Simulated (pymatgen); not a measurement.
# Neutron powder lines of ZrC

ZrC (space group Fm3̄m, No. 225); a = 4.730 Å. What is shown is a simulation from the crystal structure: neutrons of 1.594 Å, from 5° to 120°, kinematic theory, the atoms at rest. Lines under 0.5 % of the strongest are left out.

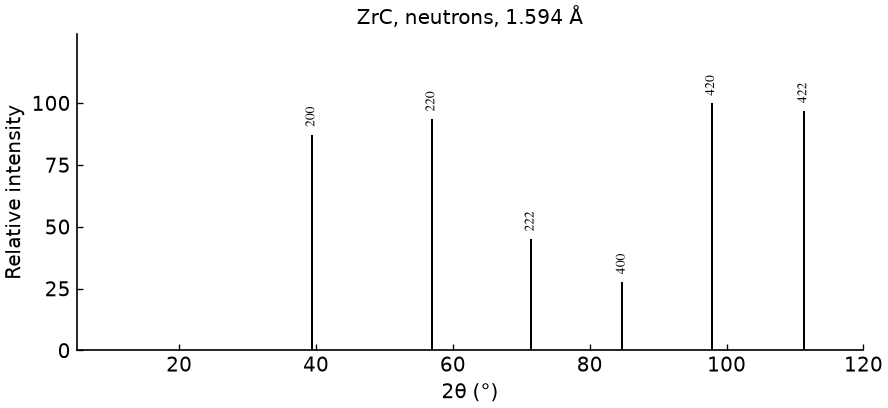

The highest line, (420), stands at 2θ = 97.80° (d = 1.058 Å). The next strongest, (422) at 111.27°, reaches 97 % of it. In a cubic cell a = d√(h² + k² + l²); (422) at 111.27° has d = 0.9655 Å and so gives a = 0.9655 × √24 = 4.730 Å. (420) gathers 24 equivalent planes, which helps it to its height in a powder.

Measured cost: 2.5 s on 1 thread of Arm Neoverse N1, shared host (pymatgen, neutron powder pattern, ZrC).
